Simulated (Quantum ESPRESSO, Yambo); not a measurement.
ZnSe (Stilleite), treated twice.

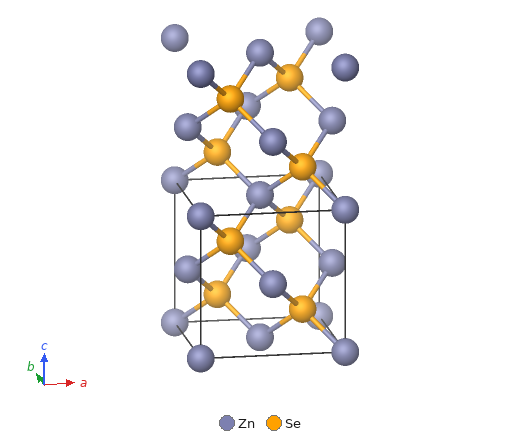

The structure (zinc blue, selenium orange). Bonds to atoms that aren't drawn are left out. 1×1×2 conventional cells are drawn. Some periodic images of atoms are drawn too.

It takes space group F-43m (No. 216, cubic). The conventional cell has a = 5.668 Å, b = 5.668 Å, c = 5.668 Å, α = 90.00°, β = 90.00°, γ = 90.00°. Nearest to Zn lie 4 Se at 2.45 Å. Nearest to Se lie 4 Zn at 2.45 Å. Farther neighbours and most contacts between anions are not listed.

```
Zn Se
1.0
     0.00000    2.83380    2.83380
     2.83380    0.00000    2.83380
     2.83380    2.83380    0.00000
Zn Se
1 1
Direct
  0.00000 0.00000 0.00000
  0.25000 0.25000 0.25000
```

The cell and positions come from the Crystallography Open Database and are kept as given unless a step says otherwise.

The first (Yambo, G0W0 on PBE, norm-conserving files, 4×4×4 mesh, 241 bands, screening to 231.3 eV, Godby-Needs plasmon pole) moved the gap on the mesh from 1.29 eV to 2.04 eV.

What gap does the second give (Yambo, one-shot Hartree-Fock on PBE, norm-conserving files, 4×4×4 mesh, 241 bands, static)?

7.86 eV, that is +5.82 eV from the first. Without screening, exchange opens the gap far too much.

The 4×4×4 mesh is coarse for this cell, which bears on the long-range parts of exchange and screening.

The many-body steps are scalar-relativistic: spin-orbit coupling is not in them.

Wall times in the study that this comes from, which may hold more runs than are used here (ZnSe, 2 atoms, cutoff 104 Ry), all on 8 MPI ranks of Arm Neoverse V1, shared host:

| program | run | level | k-mesh | bands | screening cutoff | frequencies | wall time |
| --- | --- | --- | --- | --- | --- | --- | --- |
| Quantum ESPRESSO's pw.x | SCF | PBE | 6×6×6 | – | – | – | 7.3 s |
| Quantum ESPRESSO's pw.x | states at fixed density | PBE | 4×4×4 | 559 | – | – | 77 s |

Each time is that of one step. Some steps read the files of earlier runs, which need not all be listed here.

[Paths, hosts, dates, memory and timing lines, banners, echoed tables and standing remarks are left out of the program output.]

[Logs are printed without paths, hosts, clocks, repeated set-up lines and the standing remarks that a program may print on its own settings, such as how far it seeks lower states.]

[Runs of the session that timed out or met a known fault of the program may be left out.]

[Hosts, paths, dates, database ids (printed as entryN), source tags and the programs' standing remarks are cut or masked in the printed files.]

[This study's Quantum ESPRESSO runs used version 7.5.]
